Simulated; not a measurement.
# N_i (6-fold void) (0) in a 54-atom cell of GaN (F-43m)

One charge state (0) of a self-interstitial in GaN (F-43m), run in a cell of 54 host atoms with 1 N put in.

Method: plane-wave PAW DFT, r2SCAN and HSE06; relaxation and single points of a defect supercell.

## (1) Starting point

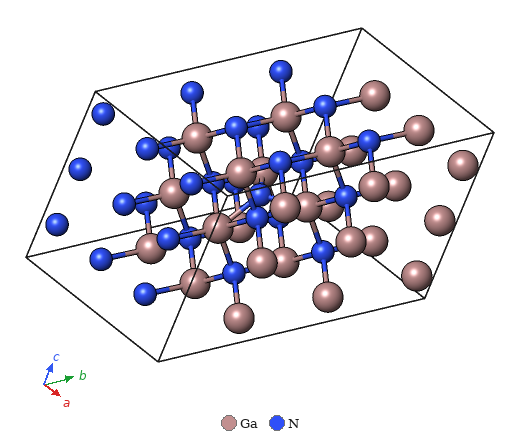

The cell as given, slightly off an axis (gallium pink, nitrogen blue). Bonds to atoms that aren't drawn are left out.

The cell holds 55 atoms: 27 Ga and 28 N. Cell: a = 9.542 Å, b = 9.542 Å, c = 9.542 Å, α = 60.0°, β = 60.0°, γ = 60.0°. It derives from GaN (space group F-43m). Nearest the centre at fractional (0.208, 0.875, 0.708): N55 at 0.00 Å, Ga35 at 1.86 Å, N6 at 1.86 Å, Ga5 at 1.86 Å, Ga23 at 1.86 Å, N18 at 1.86 Å, N36 at 1.86 Å, N34 at 2.92 Å.

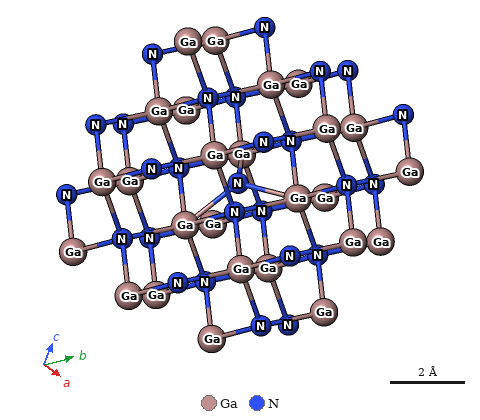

The atoms within 5 Å of the centre.

As a file:

```xyz
55
Lattice="0.0000 6.7473 6.7473 6.7473 0.0000 6.7473 6.7473 6.7473 0.0000" Properties=species:S:1:pos:R:3 pbc="T T T"
Ga    0.0000    0.0000    0.0000
N     1.1245    1.1245    1.1245
Ga    2.2491    2.2491    0.0000
N     3.3736    3.3736    1.1245
Ga    4.4982    4.4982    0.0000
N     5.6227    5.6227    1.1245
Ga    2.2491    0.0000    2.2491
N     3.3736    1.1245    3.3736
Ga    4.4981    2.2491    2.2491
N     5.6228    3.3736    3.3736
Ga    6.7473    4.4982    2.2491
N     7.8719    5.6227    3.3736
Ga    4.4982    0.0000    4.4982
N     5.6227    1.1245    5.6227
Ga    6.7473    2.2491    4.4982
N     7.8719    3.3736    5.6227
Ga    8.9964    4.4982    4.4982
N    10.1209    5.6227    5.6227
Ga    0.0000    2.2491    2.2491
N     1.1245    3.3736    3.3736
Ga    2.2491    4.4981    2.2491
N     3.3736    5.6228    3.3736
Ga    4.4982    6.7473    2.2491
N     5.6227    7.8719    3.3736
Ga    2.2491    2.2491    4.4981
N     3.3736    3.3736    5.6228
Ga    4.4981    4.4981    4.4981
N     5.6228    5.6228    5.6228
Ga    6.7473    6.7473    4.4981
N     7.8719    7.8719    5.6228
Ga    4.4982    2.2491    6.7473
N     5.6227    3.3736    7.8719
Ga    6.7473    4.4981    6.7473
N     7.8719    5.6228    7.8719
Ga    8.9964    6.7473    6.7473
N    10.1209    7.8719    7.8719
Ga    0.0000    4.4982    4.4982
N     1.1245    5.6227    5.6227
Ga    2.2491    6.7473    4.4982
N     3.3736    7.8719    5.6227
Ga    4.4982    8.9964    4.4982
N     5.6227   10.1209    5.6227
Ga    2.2491    4.4982    6.7473
N     3.3736    5.6227    7.8719
Ga    4.4981    6.7473    6.7473
N     5.6228    7.8719    7.8719
Ga    6.7473    8.9964    6.7473
N     7.8719   10.1209    7.8719
Ga    4.4982    4.4982    8.9964
N     5.6227    5.6227   10.1209
Ga    6.7473    6.7473    8.9964
N     7.8719    7.8719   10.1209
Ga    8.9964    8.9964    8.9964
N    10.1209   10.1209   10.1209
N    10.6832    6.1850    7.3095
```

The host's dielectric constants go in as inputs: 6.00 for the electrons alone, 10.56 with the ions, computed on the host (DFPT, PBEsol).

The cell's shortest repeat is 9.5 Å.

The run is spin-polarised, with the moment locked to 1 μB.

## (2) Geometry, r2SCAN

Each atom starts 0.05 Å or so off its site in a random direction: a symmetric start keeps its symmetry, and would miss off-centre moves and Jahn–Teller distortions. Forces are taken on a 2×2×2 shifted mesh. The electron count is odd, so at least one spin is unpaired; this run locks the moment at 1 μB.

q0_M1.relax/input.yaml reads:

```yaml
crystal:
  lattice:
    - [0.0, 2.24909695, 2.24909695]
    - [2.24909695, 0.0, 2.24909695]
    - [2.24909695, 2.24909695, 0.0]
  atoms:
    - { symbol: Ga, position: [0.0, 0.0, 0.0] }
    - { symbol: "N", position: [0.25, 0.25, 0.25] }
  supercell: [3, 3, 3]
  defects:
    - { interstitial: { symbol: "N", position: [0.208333, 0.875, 0.708333] } }
basis:
  ecutwfc: 500
  xc_grid: 2
hamiltonian:
  xc: r2scan
  pseudopotentials: { kind: paw, paw: { folder: soft_1 } }
kpoints:
  mp_grid: { grid: [2, 2, 2], shift: [0.5, 0.5, 0.5] }
magnetization:
  spin_polarized: true
  initial_magnetization: 1
  spin_locking: { lock_magnetization: hard }
scf:
  occupations: { method: fixed }
  max_iter: 80
output:
  forces: true
  charged_corrections:
    epsilon: 6.0
    static_epsilon: 10.56
    defect_position: [0.208333, 0.875, 0.708333]
relax:
  f_tol: 0.02
  max_steps: 60
  random_displacement: { amplitude: 0.05, seed: 5467 }
checkpoint:
  write: "../q0_M1.relax.run"
  compress: false
  write_wavefunctions: true
  write_every: 100000
```

Started as:

```
> dft run input.yaml --threads 32 --pin off --max-ram 84787MiB --backend cuda --events-out ev --progress --plain --runs-dir out --max-vram 78GiB
```

Numbers of over 12 decimals in the logs are rounded to 6 here.

Log:

```text
[... repeated set-up lines and file paths are left out, and long positions are rounded to six places ...]
Warning: This run holds its total moment fixed (magnetization.spin_locking.lock_magnetization: hard) and mixes its density by anderson or broyden (scf.mixing.algorithm, typed or taken by auto). [...]
Engine: dft, aarch64-unknown-linux-gnu
Pseudopotentials: kind: paw
Pseudopotential: Ga, paw, valence charge 13, recommended cutoff 500 eV (meta_gga), soft_1/Ga.paw
Pseudopotential: N, paw, valence charge 5, recommended cutoff 500 eV (meta_gga), soft_1/N.paw
Functional definition: r2SCAN
  parameter k0 = 0.174
  parameter k1 = 0.065
  parameter a1 = 4.9479
  exchange = r2scan_x(k0 = k0, k1 = k1, a1 = a1)
  correlation = r2scan_c
[...]
Crystal: 55 atoms, lattice volume = 614.353 Å³
Basis set: ecut = 500 eV, 15593 PW (Γ), exchange–correlation on 144×144×144 points (8 copies of the dense FFT grid, shifted against one another)
Bands: 301, of which v1, the nominal top of the filled ones, is band 246 counted from 1 (245 counted from 0)
Symmetry: 1 space group operations
k-points: 4 of 8 (time reversal used)
Non-local potential: Ga, projectors of the file, l = 0: 2, l = 1: 2, l = 2: 3, l = 3: 1
Non-local potential: N, projectors of the file, l = 0: 2, l = 1: 2, l = 2: 1
PAW form: soft (Blöchl's): semilocal exchange-correlation on the pseudo side does not see the compensation charge
PAW frozen core: Ga, regenerated for the run's functional (the file was generated under x = pbe(κ = 0.804, μ = 0.219515), c = pbe(β = 0.066725))
PAW frozen core: N, regenerated for the run's functional (the file was generated under x = pbe(κ = 0.804, μ = 0.219515), c = pbe(β = 0.066725))
PAW one-centre angular grid: Ga, 590 points (default); XC on 160 Gauss nodes
PAW one-centre angular grid: N, 302 points (default); XC on 160 Gauss nodes
Initial density: superposition of atomic densities (chi_scale 0.1, normalization cell, long waves kept (reshape's long-wave potential 0.21 eV rms))
Starting moments: Σ|m| = 1 μB on 55 of 55 sites
Initial wavefunctions: pseudopotential atomic-orbital guess
[...]
Functional: x = r2scan, c = r2scan; τ floored in thin density (d = 2e-4 eV/Å³)
SCF iter   1: F=—  HF=-113147.853698 eV  |Δ(HF+E_count)|=         —  Δρ=5.98e-2 (↑5.75e-2 ↓5.98e-2)  dr2=6.81e1  dr2_τ=1.95e0  dr2_m=1.48e-1  M=1.000 μB ∫|m|=1.009 μB  Hψ=6353
preconditioner: auto → Resta (q_TF=auto, 2.628 Å⁻¹)  ε∞=4.5  [insulator: Δε(μ)=0.229 eV  Ē_g=17.821 eV  n_scr=168 (ndim 8)  ℏωp=33.2 eV  f_vac=0.000  ε∞_Penn≈4.5]
spin=Collinear: Resta preconditioning applied to the charge; magnetization (m = ρ↑ − ρ↓) channel mixes plain (no charge-response kernel on spin).
SCF iter   2: F=—  HF=-113136.998325 eV  |Δ(HF+E_count)|=    1.09e1  Δρ=3.81e-2 (↑3.81e-2 ↓3.70e-2)  dr2=2.43e1  dr2_τ=1.09e-1  dr2_m=3.39e-2  M=1.000 μB ∫|m|=1.139 μB  Hψ=4578  κ⁻¹=1.0e0(r=1)
[...]
SCF iter  12: F=-113135.029990 eV  HF=-113135.029984 eV  |Δ(HF+E_count)|=   2.99e-5  Δρ=1.90e-5 (↑1.88e-5 ↓1.90e-5)  dr2=3.59e-6  dr2_τ=3.21e-8  dr2_m=1.21e-8  M=1.000 μB ∫|m|=1.152 μB  Hψ=6368
SCF 1 converged in 12 iterations: F = -113135.029990 eV  dr2 = 3.59e-6
  greatest PAW one-centre occupation: 0.995 electrons in one spin orbital (limit 2), on the Ga atom at site 34 (counted from 0), in its partial waves of l = 2
relax step   1: F+E_penalty+E_count = -113135.02998996 eV  Δ(F+E_penalty+E_count) = +0.000e0 eV  max|allowed force component| = 5.207e0 eV/Å  Δτ_max = 0.0000 Å  (12 SCF iters, dr2 threshold 1.00e-5 eV, accepted)
[... the SCF cycles and remarks between the steps are left out from here to the last step ...]
relax step   2: F+E_penalty+E_count = -113137.84049247 eV  Δ(F+E_penalty+E_count) = -2.811e0 eV  max|allowed force component| = 2.704e0 eV/Å  Δτ_max = 0.1299 Å  (8 SCF iters, dr2 threshold 1.00e-4 eV, accepted)
relax step   5: F+E_penalty+E_count = -113140.74163903 eV  Δ(F+E_penalty+E_count) = -6.826e-1 eV  max|allowed force component| = 1.422e0 eV/Å  Δτ_max = 0.2000 Å  (8 SCF iters, dr2 threshold 1.00e-4 eV, accepted)
relax step   8: F+E_penalty+E_count = -113141.64334450 eV  Δ(F+E_penalty+E_count) = -8.282e-2 eV  max|allowed force component| = 3.361e-1 eV/Å  Δτ_max = 0.2000 Å  (9 SCF iters, dr2 threshold 1.16e-5 eV, accepted)
relax step  11: F+E_penalty+E_count = -113141.69719321 eV  Δ(F+E_penalty+E_count) = -3.717e-2 eV  max|allowed force component| = 1.700e-1 eV/Å  Δτ_max = 0.0972 Å  (7 SCF iters, dr2 threshold 1.00e-4 eV, accepted)
[...]
SCF 13 converged in 8 iterations: F = -113141.700859 eV  dr2 = 7.57e-7
[...]
relax step  14: F+E_penalty+E_count = -113141.70287660 eV  Δ(F+E_penalty+E_count) = -1.665e-3 eV  max|allowed force component| = 2.057e-2 eV/Å  Δτ_max = 0.0184 Å  (10 SCF iters, accepted)
[...]
SCF 16 converged in 9 iterations: F = -113141.703033 eV  dr2 = 3.12e-8
[...]
NSCF: frozen V_eff on 4 k-points
the band table was solved once a step of the walk had ended and its energy, with any forces and stress, was formed, with the checks that follow a solve (10536 applications of the Hamiltonian). They found nothing against the state; [...]
[...]
iter 1 solved again at ethr=6.51e-12 eV; its pass at ethr=3.10e-3 eV (dr2=3.19e-8 eV) is discarded
SCF iter   1: F=—  HF=-113141.703033 eV  |Δ(HF+E_count)|=         —  Δρ=1.61e-6 (↑1.61e-6 ↓1.59e-6)  dr2=3.12e-8  dr2_τ=2.72e-10  dr2_m=1.51e-10  M=1.000 μB ∫|m|=1.146 μB  Hψ=8676
[...]
SCF iter   2: F=-113141.703033 eV  HF=-113141.703033 eV  |Δ(HF+E_count)|=   4.58e-8  Δρ=1.27e-6 (↑1.27e-6 ↓1.25e-6)  dr2=2.04e-8  dr2_τ=1.47e-10  dr2_m=4.53e-12  M=1.000 μB ∫|m|=1.146 μB  Hψ=5234
SCF 17 converged in 2 iterations: F = -113141.703033 eV  dr2 = 2.04e-8
[...]
NSCF: frozen V_eff on 4 k-points
the band table was solved once a step of the walk had ended and its energy, with any forces and stress, was formed, with the checks that follow a solve (7744 applications of the Hamiltonian). They found nothing against the state; [...]
SCF converged after 2 iterations
Stability not checked: this state was not tested for a lower state beside it, because the mixer in use, unlike msr1, does not test its closes by its own steps (another_mixer; see scf.mixing.algorithm and scf.lower_state_search)
Magnetization: 1.0000 μB (246.0000 up, 245.0000 down)
Absolute magnetization: 1.1501 μB (∫|ρ↑−ρ↓|, with the PAW one-centre terms)
Spin contamination: 0.0063 ħ² per cell (⟨S²⟩ above its minimum at these occupations)
Per-site moments (μB) at R_I (Å): [(-0.000138279, 0.800586), (9.242250393832116e-5, 0.800285), (-3.7161105677229356e-5, 0.800285), [... 6 left out ...]
Free energy (F): -113141.703033 eV
Harris-Foulkes:  -113141.703033 eV  (|F-HF|=4.67e-8)
Internal energy: -113141.703033 eV  (E = F + TS)
E sigma→0 (E₀):  -113141.703033 eV
Fermi energy:    11.204545 (↑ 10.991755, ↓ 11.204545) eV
--- Per-component energies (eV) ---
  E_band       = -344.145864
  E_kinetic    = 6641.776523
  E_local      = -38212.899239  (includes V_loc(G=0)·N_el)
  E_nonlocal   = -1394.493533
  E_hartree    = 24255.144669
  E_xc         = -3192.005430
  E_vxc        = -3871.137651  (∫ρ·V_xc dr)
  E_paw        = -57949.202756  (= ΣΔE_a)
  E_vpaw       = -12229.088756  (= ΣTr[D̂ρ^β])
  E_aug_tail   = 0.000535  (compensation charges beyond the density's cutoff)
  E_vtau       = 211.407671  (kinetic-family band-sum trace: ∫τ·v_τ [+ j·A + Jᵃ·Aᵃ] dr)
  E_ewald      = -43271.563223
  E_core_change = -18.460579  (= ΣΔE_core)
  E_smearing   = -0.000000  (= −TS)
  E_closure    = 0.000000  (closes the sum)
  Σ components = -113141.703033   (vs F -113141.703033, Δ=0.00e0)
--- Forces (eV/Å), atoms counted from 1 ---
  atom   1  Ga     0.00117004     0.00039380     0.00001027
  atom   2  N     -0.00011840     0.00047790    -0.00009630
  [... 2 atoms left out ...]
  atom   5  Ga    -0.00027230     0.00064329     0.00166945
  atom   6  N      0.00155932     0.00276853     0.00094892
  [... 49 more lines of this table ...]
  max |Σ_I F_I| component: 4.59e-3 eV/Å
--- Band table (eV; the first three rows and the last of 8) ---
  k-point 0 ↑: bands = ["-10.3539", "-7.1603", "-6.7168", "-6.5453", "-6.5345", "-6.4624", "-6.4160", "-6.4128", "-6.3848", "-6.3814", [... rest cut ...]
  k-point 1 ↑: bands = ["-10.3534", "-6.9956", "-6.8265", "-6.6799", "-6.6165", "-6.5493", "-6.4157", "-6.3682", "-6.3439", "-6.3004", [... rest cut ...]
--- Relaxed structure (16 steps of the walk, 14 accepted, 0 SCFs on fresh bases) ---
  F+E_penalty+E_count = -113141.70303318 eV   max|allowed force component| = 5.722e-3 eV/Å
  atoms:
    - { symbol: Ga, position: [0.003574, 0.002055, -0.002763] }
    - { symbol: N, position: [0.086304, 0.085731, 0.081404] }
    [... 2 atoms left out ...]
    - { symbol: Ga, position: [0.004482, 0.023518, 0.656816] }
    - { symbol: N, position: [0.088499, 0.093576, 0.748416] }
  [... 49 more lines of this table ...]
```

Elapsed: 28 s, on 1 × NVIDIA GB200 with 32 threads of Arm Neoverse V2, shared host; peak memory 3.5 GiB.

The steps of the relaxation:

```csv
step,energy less that of the first step (eV),largest force component (eV/Å)
1,0.0000,5.2068
2,-2.8105,2.7041
3,-4.2516,2.4966
4,-5.0290,1.4494
5,-5.7116,1.4217
6,-6.1652,1.4408
7,-6.5305,0.3940
8,-6.6134,0.3361
9,-6.6293,0.4171
10,-6.6300,0.4225
11,-6.6672,0.1700
12,-6.6712,0.0835
13,-6.6709,0.0981
14,-6.6729,0.0206
15,-6.6725,0.0584
16,-6.6730,0.0057
```

Relaxation steps 13, 15 were tried and not accepted.

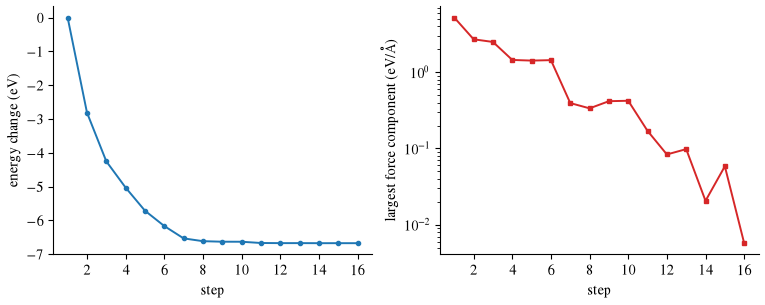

Energy and largest force along the relaxation.

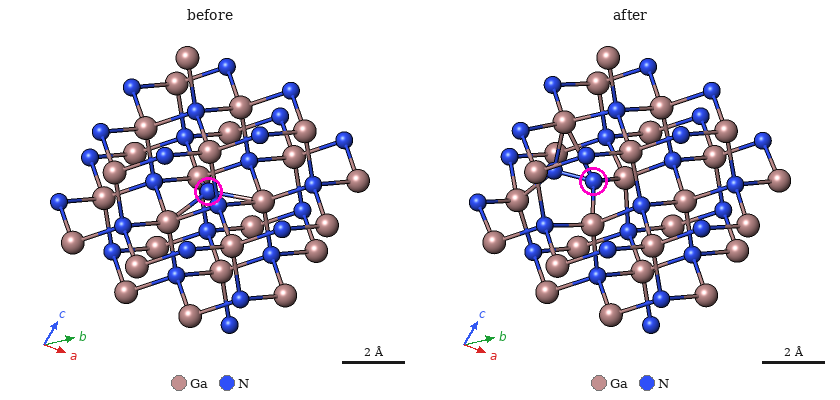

Before and after: the atoms that start within 5 Å of the centre. N55, which moves most, is ringed if it is among them.

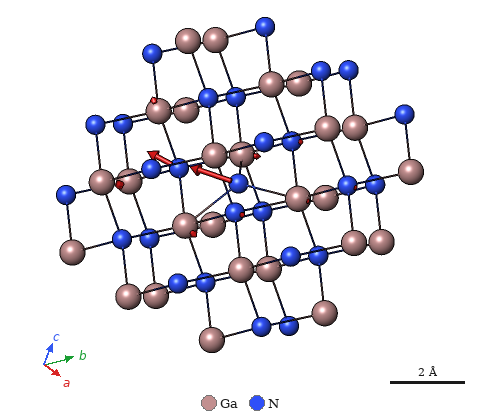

Displacements in the relaxation from the typed sites near the centre, scaled, the mean shift taken out; the longest in the cell stands for 1.20 Å.

The atoms that moved most (Å, from the sites as typed, ahead of the random displacement, the mean shift of all atoms taken out):

```csv
atom,dx,dy,dz,length
N55,-0.281,-0.281,-1.136,1.204
N18,-0.057,-0.055,-0.726,0.730
Ga17,-0.163,-0.163,-0.144,0.272
Ga35,-0.032,0.088,0.187,0.209
Ga5,0.088,-0.032,0.186,0.208
Ga13,0.103,0.103,-0.124,0.191
N36,0.029,0.054,0.102,0.119
N6,0.054,0.028,0.101,0.118
```

The largest force component ends at 0.0057 eV/Å, within the tolerance of 0.02 eV/Å. The energy fell by 6.67 eV, counted from the randomly displaced start.

Neighbours of N55 at the end:

```csv
atom,distance (Å)
N18,1.363
Ga5,1.874
Ga35,1.874
Ga13,2.242
N6,2.719
N36,2.719
N14,2.866
Ga17,2.869
```

Among the atoms that came to bonding distance: N18–N55 1.36 Å (from 1.86).

[end of part 1 of 2]

[Logs are printed without paths, hosts, clocks, repeated set-up lines and the standing remarks that a program may print on its own settings, such as how far it seeks lower states.]

[Hosts, paths, dates, database ids (printed as entryN), source tags and the programs' standing remarks are cut or masked in the printed files.]

[A defect's name tells the site on which it was built; relaxed atoms can leave that site.]

[For some hosts the program warned that the k-mesh of the response run may be too coarse for force constants and the static dielectric constant; such warnings are not shown here.]
